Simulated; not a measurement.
# Single-point calculation of C₃H₃Ga

- system: C₃H₃Ga
- method: RKS r2SCAN-D4/def2-TZVPP

The geometry comes from this level: PBE0-D4/def2-TZVP.

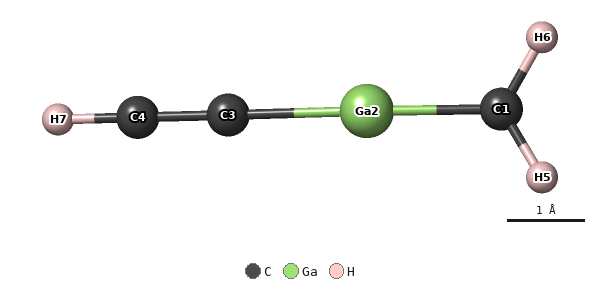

**Figure 1.** The structure (ball-and-stick view, seen at a tilt; atoms are numbered from 1 in the order of the input). Sticks mark near contacts. Bond lengths as drawn: C–C 1.21 Å, C–Ga 1.77 to 1.86 Å and C–H 1.07 to 1.08 Å.

## Summary

| quantity | value |
| --- | --- |
| outcome | converged |
| total energy | −55532.9536 eV |
| mean-field energy | −55532.9247 eV |
| dispersion energy | −0.0289 eV |
| SCF solution under orbital rotations | stable |
| hardware | 2 threads of Intel Xeon @ 2.50GHz, 11 GiB of memory available, shared host |
| wall time | 4.4 s (CPU time 7.9 s) |
| peak memory | 0.23 GiB |

## Input
```yaml
crystal:
  periodic: [false, false, false]
  atoms:
    - {symbol: C, position_ang: [-0.086516, 1.338945, -0.591561]}
    - {symbol: Ga, position_ang: [0.269937, -0.257218, 0.092424]}
    - {symbol: C, position_ang: [0.459958, -1.998437, 0.722585]}
    - {symbol: C, position_ang: [0.607663, -3.121103, 1.143746]}
    - {symbol: H, position_ang: [0.363743, 1.647656, -1.526825]}
    - {symbol: H, position_ang: [-0.538816, 2.109127, 0.020812]}
    - {symbol: H, position_ang: [0.734530, -4.113368, 1.513862]}
basis:
  gaussian: {orbitals: def2-TZVPP}
hamiltonian: {xc: r2scan, dispersion: d4}
```

Command:
```bash
dft run in.yaml --threads 2 --pin off --events-out ev --progress --plain --max-ram 4352MiB
```

## Log
```
Functional definition: r2SCAN
  name "r2SCAN"
  cite "Furness, Kaplan, Ning, Perdew & Sun, J. Phys. Chem. Lett. 11, 8208 (2020) doi:10.1021/acs.jpclett.0c02405"
  cite "Furness, Kaplan, Ning, Perdew & Sun, J. Phys. Chem. Lett. 11, 9248 (2020) doi:10.1021/acs.jpclett.0c03077"
  parent r2scan
  parameter k0 = 0.174
  parameter k1 = 0.065
  parameter a1 = 4.9479
  exchange = r2scan_x(k0 = k0, k1 = k1, a1 = a1)
  correlation = r2scan_c
1085 factors; their error is unknown
mean field evaluation 1: about -55513.8808 eV, gradient 9.1e1 eV
mean field evaluation 2: about -55455.8625 eV, gradient 1.5e2 eV
mean field evaluation 4: about -55530.7463 eV, gradient 3.0e1 eV
mean field evaluation 8: about -55532.9423 eV, gradient 4.2e-1 eV
mean field evaluation 16: about -55532.9247 eV, gradient 3.5e-4 eV
mean field -55532.92473079 eV, -2040.7973422884 hartree, gradient 4.9e-5 eV, S^2 0.000000; 0 other end points of the search recorded, 0 dependent functions left out
reference -55532.92474186 eV, -2040.7973426951 hartree; 26, 26 occupied and 157, 157 virtual orbitals, 1085 factors
Total energy: -55532.95361493 eV, -2040.7984037607 hartree
```
